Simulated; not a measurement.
## The complex V_C-Se_C in CaC2 (C2/m) at charge +1

One charge state (+1) of a complex in CaC2 (C2/m), run in a cell of 54 host atoms with 1 site emptied and Se put on another atom's site.

Program: an electronic-structure code. Level of theory: plane-wave PAW DFT, LDA; relaxation and single points of a defect supercell at fixed charge in a uniform background. Results are calculated unless marked as measured.

## (1) Set-up

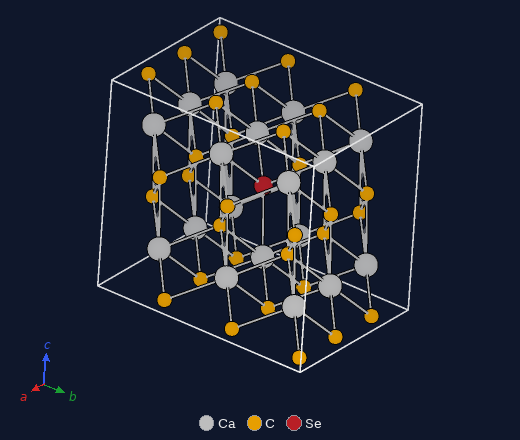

The starting structure, seen slightly off an axis (calcium light grey, carbon orange, selenium red).

The cell holds 53 atoms: 18 Ca, 34 C and 1 Se. Cell: a = 11.835 Å, b = 11.835 Å, c = 7.271 Å, α = 104.8°, β = 104.8°, γ = 56.2°. It derives from CaC2 (space group C2/m). Nearest the centre at fractional (0.333, 0.667, 0.500): Se32 at 0.62 Å, Ca31 at 2.60 Å, Ca7 at 2.60 Å, Ca13 at 3.00 Å, Ca12 at 3.00 Å, Ca24 at 3.00 Å, Ca25 at 3.00 Å, C14 at 3.61 Å. The cell carries charge +1.

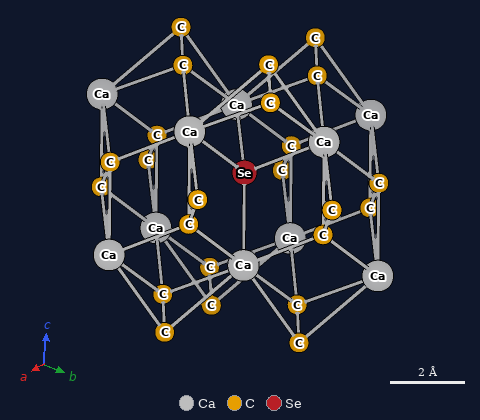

The atoms within 5 Å of the centre.

The host's dielectric constants go in as inputs: principal values (3.83, 4.34, 4.51) for the electrons alone, principal values (8.25, 8.77, 9.77) with the ions, computed on the host (DFPT, LDA).

The cell's shortest repeat is 7.3 Å.

The total moment is held at 1 μB.

## (2) Relaxation, LDA

Each atom starts 0.08 Å or so off its site in a random direction: a symmetric start keeps its symmetry, and would miss off-centre moves and Jahn–Teller distortions. Forces are taken at the zone centre alone. The cell holds 1 electron fewer than the neutral one, with a uniform background that keeps it neutral on the whole. The electron count is odd, so at least one spin is unpaired; this run locks the moment at 1 μB.

qp1_M1.relax/input.yaml

```yaml
crystal:
  lattice:
    - [10.43868121, -5.57767521, -0.00361514]
    - [10.43868121, 5.57767521, -0.00361514]
    - [-2.10656509, 0.0, 6.95953574]
  atoms:
    - { symbol: Ca, position: [0.26719191, 0.26719191, 0.75337493] }
    - { symbol: Ca, position: [0.06614142, 0.06614142, 0.24662507] }
    - { symbol: C, position: [0.02694045, 0.02694045, 0.56588881] }
    - { symbol: C, position: [0.30639288, 0.30639288, 0.43411119] }
    - { symbol: C, position: [0.15021787, 0.15021787, 0.05942569] }
    - { symbol: C, position: [0.18311546, 0.18311546, 0.94057431] }
    - { symbol: Ca, position: [0.26719191, 0.60052524, 0.75337493] }
    - { symbol: Ca, position: [0.06614142, 0.39947476, 0.24662507] }
    - { symbol: C, position: [0.02694045, 0.36027378, 0.56588881] }
    - { symbol: C, position: [0.15021787, 0.4835512, 0.05942569] }
    - { symbol: C, position: [0.18311546, 0.5164488, 0.94057431] }
    - { symbol: Ca, position: [0.26719191, 0.93385858, 0.75337493] }
    - { symbol: Ca, position: [0.06614142, 0.73280809, 0.24662507] }
    - { symbol: C, position: [0.02694045, 0.69360712, 0.56588881] }
    - { symbol: C, position: [0.30639288, 0.97305955, 0.43411119] }
    - { symbol: C, position: [0.15021787, 0.81688454, 0.05942569] }
    - { symbol: C, position: [0.18311546, 0.84978213, 0.94057431] }
    - { symbol: Ca, position: [0.60052524, 0.26719191, 0.75337493] }
    - { symbol: Ca, position: [0.39947476, 0.06614142, 0.24662507] }
    - { symbol: C, position: [0.36027378, 0.02694045, 0.56588881] }
    - { symbol: C, position: [0.63972622, 0.30639288, 0.43411119] }
    - { symbol: C, position: [0.4835512, 0.15021787, 0.05942569] }
    - { symbol: C, position: [0.5164488, 0.18311546, 0.94057431] }
    - { symbol: Ca, position: [0.60052524, 0.60052524, 0.75337493] }
    - { symbol: Ca, position: [0.39947476, 0.39947476, 0.24662507] }
    - { symbol: C, position: [0.36027378, 0.36027378, 0.56588881] }
    - { symbol: C, position: [0.63972622, 0.63972622, 0.43411119] }
    - { symbol: C, position: [0.4835512, 0.4835512, 0.05942569] }
    - { symbol: C, position: [0.5164488, 0.5164488, 0.94057431] }
    - { symbol: Ca, position: [0.60052524, 0.93385858, 0.75337493] }
    - { symbol: Ca, position: [0.39947476, 0.73280809, 0.24662507] }
    - { symbol: Se, position: [0.36027378, 0.69360712, 0.56588881] }
    - { symbol: C, position: [0.63972622, 0.97305955, 0.43411119] }
    - { symbol: C, position: [0.4835512, 0.81688454, 0.05942569] }
    - { symbol: C, position: [0.5164488, 0.84978213, 0.94057431] }
    - { symbol: Ca, position: [0.93385858, 0.26719191, 0.75337493] }
    - { symbol: Ca, position: [0.73280809, 0.06614142, 0.24662507] }
    - { symbol: C, position: [0.69360712, 0.02694045, 0.56588881] }
    - { symbol: C, position: [0.97305955, 0.30639288, 0.43411119] }
    - { symbol: C, position: [0.81688454, 0.15021787, 0.05942569] }
    - { symbol: C, position: [0.84978213, 0.18311546, 0.94057431] }
    - { symbol: Ca, position: [0.93385858, 0.60052524, 0.75337493] }
    - { symbol: Ca, position: [0.73280809, 0.39947476, 0.24662507] }
    - { symbol: C, position: [0.69360712, 0.36027378, 0.56588881] }
    - { symbol: C, position: [0.97305955, 0.63972622, 0.43411119] }
    - { symbol: C, position: [0.81688454, 0.4835512, 0.05942569] }
    - { symbol: C, position: [0.84978213, 0.5164488, 0.94057431] }
    - { symbol: Ca, position: [0.93385858, 0.93385858, 0.75337493] }
    - { symbol: Ca, position: [0.73280809, 0.73280809, 0.24662507] }
    - { symbol: C, position: [0.69360712, 0.69360712, 0.56588881] }
    - { symbol: C, position: [0.97305955, 0.97305955, 0.43411119] }
    - { symbol: C, position: [0.81688454, 0.81688454, 0.05942569] }
    - { symbol: C, position: [0.84978213, 0.84978213, 0.94057431] }
  host:
    repeats: [3, 3, 1]
    atoms:
      - { symbol: Ca, position: [0.80157573, 0.80157573, 0.75337493] }
      - { symbol: Ca, position: [0.19842427, 0.19842427, 0.24662507] }
      - { symbol: C, position: [0.08082135, 0.08082135, 0.56588881] }
      - { symbol: C, position: [0.91917865, 0.91917865, 0.43411119] }
      - { symbol: C, position: [0.45065361, 0.45065361, 0.05942569] }
      - { symbol: C, position: [0.54934639, 0.54934639, 0.94057431] }
total_charge: 1
basis:
  ecutwfc: 420
  xc_grid: 2
hamiltonian:
  xc: lda
kpoints:
  mp_grid: { grid: [1, 1, 1] }
magnetization:
  spin_polarized: true
  initial_magnetization: 1
  spin_locking: { lock_magnetization: hard }
scf:
  occupations: { method: fixed }
  max_iter: 100
output:
  forces: true
  charged_corrections:
    epsilon: [[4.48, 0.0, -0.06], [0.0, 3.83, 0.0], [-0.06, 0.0, 4.37]]
    static_epsilon: [[8.66, 0.0, 0.68], [0.0, 8.77, 0.0], [0.68, 0.0, 9.36]]
    defect_position: [0.333333, 0.666667, 0.5]
relax:
  f_tol: 0.02
  max_steps: 80
  random_displacement: { amplitude: 0.08, seed: 2579 }
checkpoint:
  write: "../qp1_M1.relax.run"
  compress: false
  write_wavefunctions: true
  write_every: 100000
```

Run with:

```console
$ dft run input.yaml --threads 4 --pin off --max-ram 6594MiB --backend cpu --events-out ev --progress --plain --runs-dir out
```

Numbers of over 12 decimals in the logs are rounded to 6 here.

Log:

```text
[... repeated set-up lines and file paths are left out, and long positions are rounded to six places ...]
Engine: dft, x86_64-unknown-linux-gnu
Pseudopotentials: kind: paw
Pseudopotential: Ca, paw, valence charge 10, recommended cutoff 420 eV (normal), Ca.paw
Pseudopotential: C, paw, valence charge 4, recommended cutoff 420 eV (normal), C.paw
Pseudopotential: Se, paw, valence charge 16, recommended cutoff 420 eV (normal), Se.paw
Functional definition: SPW92
  exchange = slater_x
  correlation = pw_c
Crystal: 53 atoms, lattice volume = 810.333 Å³
Basis set: ecut = 420 eV, 15815 PW (Γ), exchange–correlation on 160×160×100 points (8 copies of the dense FFT grid, shifted against one another)
Bands: 219, of which v1, the nominal top of the filled ones, is band 166 counted from 1 (165 counted from 0)
Symmetry: 1 space group operations
k-points: 1
Non-local potential: Ca, projectors of the file, l = 0: 3, l = 1: 2, l = 2: 2
Non-local potential: C, projectors of the file, l = 0: 2, l = 1: 2, l = 2: 1
Non-local potential: Se, projectors of the file, l = 0: 2, l = 1: 2, l = 2: 3, l = 3: 1
PAW form: soft (Blöchl's): semilocal exchange-correlation on the pseudo side does not see the compensation charge
PAW frozen core: Ca, regenerated for the run's functional, and the local potential with it (the file was generated under x = pbe(κ = 0.804, μ = 0.219515), c = pbe(β = 0.066725))
PAW frozen core: C, regenerated for the run's functional, and the local potential with it (the file was generated under x = pbe(κ = 0.804, μ = 0.219515), c = pbe(β = 0.066725))
PAW frozen core: Se, regenerated for the run's functional, and the local potential with it (the file was generated under x = pbe(κ = 0.804, μ = 0.219515), c = pbe(β = 0.066725))
PAW one-centre angular grid: Ca, 110 points (default); XC on 64 Gauss nodes
PAW one-centre angular grid: C, 110 points (default); XC on 64 Gauss nodes
PAW one-centre angular grid: Se, 590 points (default); XC on 64 Gauss nodes
Initial density: superposition of atomic densities (chi_scale 0.1, normalization cell, long waves kept (reshape's long-wave potential 0.11 eV rms))
Starting moments: Σ|m| = 1 μB on 53 of 53 sites
Initial wavefunctions: pseudopotential atomic-orbital guess
Functional: x = slater, c = lda
SCF iter   1: F=—  HF=-45577.669519 eV  |F-HF|=—  |Δ(HF+E_count)|=         —  Δρ=4.89e-2 (↑4.70e-2 ↓4.89e-2)  dr2=7.74e1  dr2_m=1.06e-1  M=1.000 μB ∫|m|=1.046 μB  β_m=0.30  ethr=3.10e-3  ⟨swp⟩=4.0  Hψ=1288  notcnv=0  defer=96
preconditioner: auto → Resta (q_TF=auto, 2.350 Å⁻¹)  ε∞=4.3  [insulator: Δε(μ)=0.271 eV  Ē_g=9.325 eV  n_scr=182 (ndim 8)  ℏωp=17.1 eV  f_vac=0.000  ε∞_Penn≈4.3]
spin=Collinear: Resta preconditioning applied to the charge; magnetization (m = ρ↑ − ρ↓) channel mixes plain (no charge-response kernel on spin).
SCF iter   2: F=—  HF=-45561.823151 eV  |F-HF|=—  |Δ(HF+E_count)|=    1.58e1  Δρ=3.21e-2 (↑3.08e-2 ↓3.21e-2)  dr2=3.10e1  dr2_m=7.37e-2  M=1.000 μB ∫|m|=1.038 μB  β_m=0.55  ethr=3.10e-3  ⟨swp⟩=2.5  Hψ=643  notcnv=0  defer=96
SCF iter   3: F=—  HF=-45551.174556 eV  |F-HF|=—  |Δ(HF+E_count)|=    1.06e1  Δρ=1.03e-2 (↑5.71e-3 ↓1.03e-2)  dr2=2.70e0  dr2_m=1.49e-1  M=1.000 μB ∫|m|=1.098 μB  β_m=0.70  ethr=3.10e-3  ⟨swp⟩=3.0  Hψ=775  notcnv=0  defer=96
SCF iter   4: F=—  HF=-45550.965874 eV  |F-HF|=—  |Δ(HF+E_count)|=   2.09e-1  Δρ=6.51e-3 (↑3.21e-3 ↓6.51e-3)  dr2=1.38e0  dr2_m=3.99e-2  M=1.000 μB ∫|m|=1.085 μB  β_m=0.64  ethr=8.14e-4  ⟨swp⟩=2.5  Hψ=622  notcnv=0  defer=100
SCF iter   5: F=—  HF=-45550.723814 eV  |F-HF|=—  |Δ(HF+E_count)|=   2.42e-1  Δρ=2.68e-3 (↑1.15e-3 ↓2.68e-3)  dr2=1.71e-1  dr2_m=1.15e-2  M=1.000 μB ∫|m|=1.077 μB  β_m=0.74  ethr=4.18e-4  ⟨swp⟩=2.5  Hψ=491  notcnv=0  defer=103
SCF iter   6: F=—  HF=-45550.710564 eV  |F-HF|=—  |Δ(HF+E_count)|=   1.32e-2  Δρ=1.93e-3 (↑8.15e-4 ↓1.93e-3)  dr2=9.35e-2  dr2_m=4.94e-3  M=1.000 μB ∫|m|=1.082 μB  β_m=0.63  ethr=5.16e-5  ⟨swp⟩=3.0  Hψ=680  notcnv=0  defer=103
SCF iter   7: F=—  HF=-45550.698262 eV  |F-HF|=—  |Δ(HF+E_count)|=   1.23e-2  Δρ=4.45e-4 (↑3.19e-4 ↓4.45e-4)  dr2=4.96e-3  dr2_m=3.04e-4  M=1.000 μB ∫|m|=1.080 μB  β_m=0.71  ethr=2.83e-5  ⟨swp⟩=2.0  Hψ=564  notcnv=0  defer=103
SCF iter   8: F=—  HF=-45550.699998 eV  |F-HF|=—  |Δ(HF+E_count)|=   1.74e-3  Δρ=4.49e-4 (↑1.39e-4 ↓4.49e-4)  dr2=5.85e-3  dr2_m=2.95e-4  M=1.000 μB ∫|m|=1.081 μB  β_m=0.71  ethr=1.50e-6  ⟨swp⟩=2.0  Hψ=570  notcnv=0  defer=103
SCF iter   9: F=—  HF=-45550.699737 eV  |F-HF|=—  |Δ(HF+E_count)|=   2.62e-4  Δρ=2.44e-4 (↑5.86e-5 ↓2.44e-4)  dr2=1.85e-3  dr2_m=9.53e-5  M=1.000 μB ∫|m|=1.082 μB  β_m=0.67  ethr=1.50e-6  ⟨swp⟩=2.0  Hψ=487  notcnv=0  defer=103
SCF iter  10: F=—  HF=-45550.699635 eV  |F-HF|=—  |Δ(HF+E_count)|=   1.02e-4  Δρ=4.83e-5 (↑3.26e-5 ↓4.83e-5)  dr2=7.78e-5  dr2_m=2.34e-6  M=1.000 μB ∫|m|=1.082 μB  β_m=0.61  ethr=5.59e-7  ⟨swp⟩=2.0  Hψ=438  notcnv=0  defer=103
SCF iter  11: F=—  HF=-45550.699629 eV  |F-HF|=—  |Δ(HF+E_count)|=   5.76e-6  Δρ=2.04e-5 (↑1.14e-5 ↓2.04e-5)  dr2=9.51e-6  dr2_m=6.79e-7  M=1.000 μB ∫|m|=1.082 μB  β_m=0.64  ethr=3.02e-9  ⟨swp⟩=2.0  Hψ=1243  notcnv=0
SCF iter  12: F=—  HF=-45550.699629 eV  |F-HF|=—  |Δ(HF+E_count)|=   4.21e-7  Δρ=6.46e-6 (↑4.82e-6 ↓6.46e-6)  dr2=1.38e-6  dr2_m=6.12e-8  M=1.000 μB ∫|m|=1.082 μB  β_m=0.68  ethr=2.87e-9  ⟨swp⟩=3.0  Hψ=1015  notcnv=0
SCF iter  13: F=-45550.699629 eV  HF=-45550.699629 eV  |F-HF|=2.44e-7  |Δ(HF+E_count)|=   9.31e-8  Δρ=2.84e-6 (↑2.36e-6 ↓2.84e-6)  dr2=3.47e-7  dr2_m=5.91e-9  M=1.000 μB ∫|m|=1.082 μB  ethr=4.18e-10  ⟨swp⟩=3.0  Hψ=1104  notcnv=0
SCF 1 converged in 13 iterations: F = -45550.699629 eV  dr2 = 3.47e-7
  greatest PAW one-centre occupation: 1.000 electrons in one spin orbital (limit 2), on the Se atom at site 31 (counted from 0), in its partial waves of l = 2
relax step   1: F+E_penalty+E_count = -45550.69962924 eV  Δ(F+E_penalty+E_count) = +0.000e0 eV  max|allowed force component| = 1.457e1 eV/Å  Δτ_max = 0.0000 Å  (13 SCF iters, dr2 threshold 1.00e-5 eV, accepted)
[... the SCF cycles and remarks between the steps are left out from here to the last step ...]
relax step   2: F+E_penalty+E_count = -45556.28654176 eV  Δ(F+E_penalty+E_count) = -5.587e0 eV  max|allowed force component| = 1.590e0 eV/Å  Δτ_max = 0.1948 Å  (8 SCF iters, dr2 threshold 1.00e-4 eV, accepted)
relax step   3: F+E_penalty+E_count = -45556.74568350 eV  Δ(F+E_penalty+E_count) = -4.591e-1 eV  max|allowed force component| = 3.923e-1 eV/Å  Δτ_max = 0.1948 Å  (6 SCF iters, dr2 threshold 1.00e-4 eV, accepted)
relax step   4: F+E_penalty+E_count = -45556.83570106 eV  Δ(F+E_penalty+E_count) = -9.002e-2 eV  max|allowed force component| = 1.514e-1 eV/Å  Δτ_max = 0.1685 Å  (7 SCF iters, dr2 threshold 9.62e-6 eV, accepted)
relax step   5: F+E_penalty+E_count = -45556.84823220 eV  Δ(F+E_penalty+E_count) = -1.253e-2 eV  max|allowed force component| = 9.022e-3 eV/Å  Δτ_max = 0.0327 Å  (7 SCF iters, dr2 threshold 1.43e-6 eV, accepted)
iter 1 solved again at ethr=1.30e-10 eV; its pass at ethr=3.10e-3 eV (dr2=4.29e-7 eV) is discarded
SCF iter   1: F=—  HF=-45556.848232 eV  |F-HF|=—  |Δ(HF+E_count)|=         —  Δρ=4.27e-6 (↑4.27e-6 ↓4.26e-6)  dr2=4.29e-7  dr2_m=1.94e-9  M=1.000 μB ∫|m|=1.087 μB  β_m=0.30  ethr=1.30e-10  ⟨swp⟩=1.0  Hψ=1010  notcnv=0  defer=96
SCF iter   2: F=—  HF=-45556.848232 eV  |F-HF|=—  |Δ(HF+E_count)|=   4.24e-9  Δρ=3.01e-6 (↑3.01e-6 ↓3.01e-6)  dr2=2.04e-7  dr2_m=9.91e-10  M=1.000 μB ∫|m|=1.087 μB  β_m=0.58  ethr=1.30e-10  ⟨swp⟩=2.0  Hψ=345  notcnv=0  defer=96
iter 3 did not close the SCF: its close was put off for a magnetic moment that had not settled (scf_convergence_deferred on its scf_iter line)
SCF iter   3: F=-45556.848232 eV  HF=-45556.848232 eV  |F-HF|=4.88e-8  |Δ(HF+E_count)|=   3.98e-8  Δρ=1.38e-6 (↑1.31e-6 ↓1.38e-6)  dr2=8.43e-8  dr2_m=4.56e-10  M=1.000 μB ∫|m|=1.087 μB  β_m=0.55  ethr=3.02e-11  ⟨swp⟩=4.0  Hψ=1119  notcnv=0
SCF iter   4: F=-45556.848232 eV  HF=-45556.848232 eV  |F-HF|=4.80e-10  |Δ(HF+E_count)|=   4.22e-9  Δρ=2.63e-7 (↑2.63e-7 ↓2.55e-7)  dr2=1.84e-9  dr2_m=8.74e-12  M=1.000 μB ∫|m|=1.087 μB  ethr=2.55e-11  ⟨swp⟩=2.0  Hψ=1046  notcnv=0
SCF 6 converged in 4 iterations: F = -45556.848232 eV  dr2 = 1.84e-9
relax step   6: F+E_penalty+E_count = -45556.84823229 eV  Δ(F+E_penalty+E_count) = -8.737e-8 eV  max|allowed force component| = 9.023e-3 eV/Å  Δτ_max = 0.0000 Å  (4 SCF iters, accepted)
NSCF: frozen V_eff on 1 k-points
the band table was solved once a step of the walk had ended and its energy, with any forces and stress, was formed, with the checks that follow a solve (2131 applications of the Hamiltonian). They found nothing against the state; [...]
SCF converged after 4 iterations
Magnetization: 1.0000 μB (166.0000 up, 165.0000 down)
Absolute magnetization: 1.0737 μB (∫|ρ↑−ρ↓|, with the PAW one-centre terms)
Spin contamination: 0.0010 ħ² per cell (⟨S²⟩ above its minimum at these occupations)
Per-site moments (μB) at R_I (Å): [(0.00024683, 1.036449), (0.000372791, 1.036704), (0.00852376, 0.516185), [... 50 left out ...]
Free energy (F): -45556.848232 eV
Harris-Foulkes:  -45556.848232 eV  (|F-HF|=4.80e-10)
Internal energy: -45556.848232 eV  (E = F + TS)
E sigma→0 (E₀):  -45556.848232 eV
Fermi energy:    4.810760 (↑ 4.810760, ↓ 4.792524) eV
--- Per-component energies (eV) ---
  E_band       = -2935.372605
  E_kinetic    = 8078.280964
  E_local      = -19291.785211  (includes V_loc(G=0)·N_el)
  E_nonlocal   = 1608.624073
  E_hartree    = 6509.282324
  E_xc         = -4132.488763
  E_vxc        = -5139.143138  (∫ρ·V_xc dr)
  E_paw        = -19625.113855  (= ΣΔE_a)
  E_vpaw       = -1209.913431  (= ΣTr[D̂ρ^β])
  E_aug_tail   = -0.000365  (compensation charges beyond the density's cutoff)
  E_ewald      = -18713.098051
  E_core_change = 9.450651  (= ΣΔE_core)
  E_smearing   = -0.000000  (= −TS)
  E_closure    = 0.000000  (closes the sum)
  E_deformation_potential = 15.168064  (in the stress; not in F)
  Σ components = -45556.848232   (vs F -45556.848232, Δ=0.00e0)
--- Forces (eV/Å), atoms counted from 1 ---
  atom   1  Ca     0.00109456    -0.00231039    -0.00011733
  atom   2  Ca    -0.00145957     0.00149837    -0.00314466
  [... 4 atoms left out ...]
  atom   7  Ca     0.00266525     0.00120359    -0.00055665
  [... 4 atoms left out ...]
  atom  12  Ca     0.00358726     0.00432123    -0.00333951
  atom  13  Ca    -0.00025229     0.00267415     0.00082939
  atom  14  C     -0.00041259    -0.00678594     0.00368893
  atom  15  C     -0.00259744    -0.00242319    -0.00194478
  [... 8 atoms left out ...]
  atom  24  Ca    -0.00094902    -0.00327129     0.00159967
  atom  25  Ca    -0.00081931    -0.00241846     0.00329060
  atom  26  C      0.00106322     0.00043320     0.00042973
  [... 4 atoms left out ...]
  atom  31  Ca    -0.00242423     0.00150023    -0.00107596
  atom  32  Se    -0.00215860     0.00040314    -0.00246073
  [... 21 atoms left out ...]
  max |Σ_I F_I| component: 1.41e-5 eV/Å
--- Charged-cell corrections in eV (Makov–Payne, q = +1.000 e, ε = [[8.660, 0.000, 0.680], [0.000, 8.770, 0.000], [0.680, 0.000, 9.360]]) ---
  F (periodic)     = -45556.848232  (uncorrected; the corrections below are reported, never added to it)
  E_corr1          = +0.236861  (monopole, q²α_M/2ε̄L, of the cell on which ε is isotropic)
  F Makov-Payne    = -45556.611371  (F + E_corr1; no measured alignment; for a localised charge, not one spread in a band: unchecked)
  no potential alignment in this run, which stands beside a crystal: run the host's input off dft write-host-input, and read the two finished runs by dft place-levels (neither reads a slab, a wire or a sheet, whose cell leaves a vacuum)
--- Band table (eV) ---
  k-point 0 ↑: bands = ["-41.1159", "-41.0798", "-41.0405", "-40.8983", [... 211 left out ...] "11.4906", "11.7438", "11.7519", "11.7590"]
  k-point 0 ↓: bands = ["-41.0240", "-41.0051", "-40.9668", "-40.8762", [... 211 left out ...] "11.5119", "11.7481", "11.7625", "11.7647"]
--- Relaxed structure (6 steps of the walk, 6 accepted, 0 SCFs on fresh bases) ---
  F+E_penalty+E_count = -45556.84823229 eV   max|allowed force component| = 9.023e-3 eV/Å
  atoms:
    - { symbol: Ca, position: [0.266814, 0.268629, 0.755411] }
    - { symbol: Ca, position: [0.065388, 0.067793, 0.249194] }
    [... 4 atoms left out ...]
    - { symbol: Ca, position: [0.262079, 0.598231, 0.774684] }
    [... 4 atoms left out ...]
    - { symbol: Ca, position: [0.263884, 0.942946, 0.758291] }
    - { symbol: Ca, position: [0.058628, 0.737772, 0.247126] }
    - { symbol: C, position: [0.028375, 0.694851, 0.569244] }
    - { symbol: C, position: [0.307139, 0.972774, 0.435602] }
    [... 8 atoms left out ...]
    - { symbol: Ca, position: [0.607125, 0.599740, 0.757515] }
    - { symbol: Ca, position: [0.401814, 0.394550, 0.246458] }
    - { symbol: C, position: [0.358435, 0.364876, 0.568995] }
    [... 4 atoms left out ...]
    - { symbol: Ca, position: [0.403571, 0.739256, 0.230090] }
    - { symbol: Se, position: [0.332921, 0.668782, 0.502565] }
    [... 21 atoms left out ...]
```

It took 24 s on 4 threads of Intel Xeon 6975P-C (Granite Rapids), shared host; peak memory 1.3 GiB.

[end of part 1 of 3]

[Logs are printed without paths, hosts, clocks, repeated set-up lines and the standing remarks that a program may print on its own settings, such as how far it seeks lower states.]

[Hosts, paths, dates, database ids (printed as entryN), source tags and the programs' standing remarks are cut or masked in the printed files.]

[A defect's name tells the site on which it was built; relaxed atoms can leave that site.]

[For some hosts the program warned that the k-mesh of the response run may be too coarse for force constants and the static dielectric constant; such warnings are not shown here.]
